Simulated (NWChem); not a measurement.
**HCN (SMILES C#N): SCAN0/6-311++G(3df,3pd) (density fitting with weigend coulomb fitting)**

Aim: the energy of HCN. 

The results are computed with NWChem 7.3.0.

1 further run of the same task is left out (it didn't finish).

## 1. The system as given

The species is HCN (3 atoms), meant as a singlet with charge 0. As SMILES, `C#N`. Geometry: relaxed at PBE0-D4/def2-TZVP.

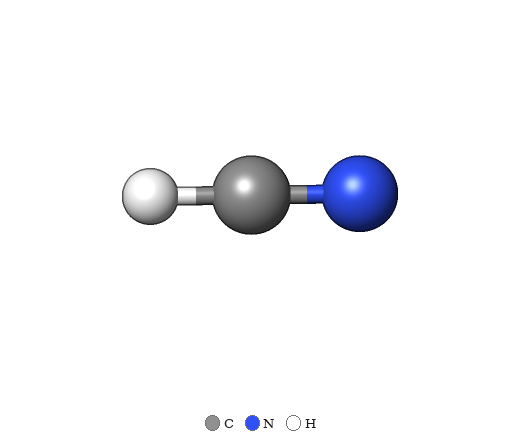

The structure, seen from a chosen angle (carbon grey, nitrogen blue, hydrogen white).

## 2. A single-point energy at SCAN0/6-311++G(3df,3pd) (density fitting with weigend coulomb fitting)

test.nw

```
start test
title "CHN energy"
memory 2200 mb
charge 0

geometry noautosym nocenter noautoz
  C     -0.005600    -0.024400    -0.005600
  N      0.252000     1.061000     0.255200
  H     -0.246400    -1.036600    -0.249500
end

basis "ao basis" spherical
  C library "6-311++G(3df,3pd)"
  N library "6-311++G(3df,3pd)"
  H library "6-311++G(3df,3pd)"
end

basis "cd basis" spherical
  C library "weigend coulomb fitting"
  N library "weigend coulomb fitting"
  H library "weigend coulomb fitting"
end

dft
  xc hyb_mgga_x_scan0 mgga_c_scan
  mult 1
  grid medium
  print medium
end

task dft energy
```

Started as:

```bash
$ nwchem test.nw > test.out
```

**Question.** What will come out? Wanted: total energy; dipole moment; HOMO energy; LUMO energy; HOMO–LUMO gap.

**Answer.** As computed:

At SCAN0/6-311++G(3df,3pd) (density fitting with weigend coulomb fitting):

| quantity | value |
| --- | --- |
| total energy | -93.39093 Eh |
| dipole moment | 3.10 D |
| HOMO energy | -10.64 eV |
| LUMO energy | 0.31 eV |
| HOMO–LUMO gap | 10.95 eV |

The measured dipole moment is 2.98 D (NIST CCCBDB); the computed value is 0.12 D (4 %) too high.

**Sources of the measured values.**

NIST CCCBDB quotes, for the gas: dipole moment 2.98 D.

The NWChem run behind this (3 atoms in its input) took 6 s on one thread of AMD EPYC 7B13 (Zen 3). The host was shared with other jobs, which can slow a run.
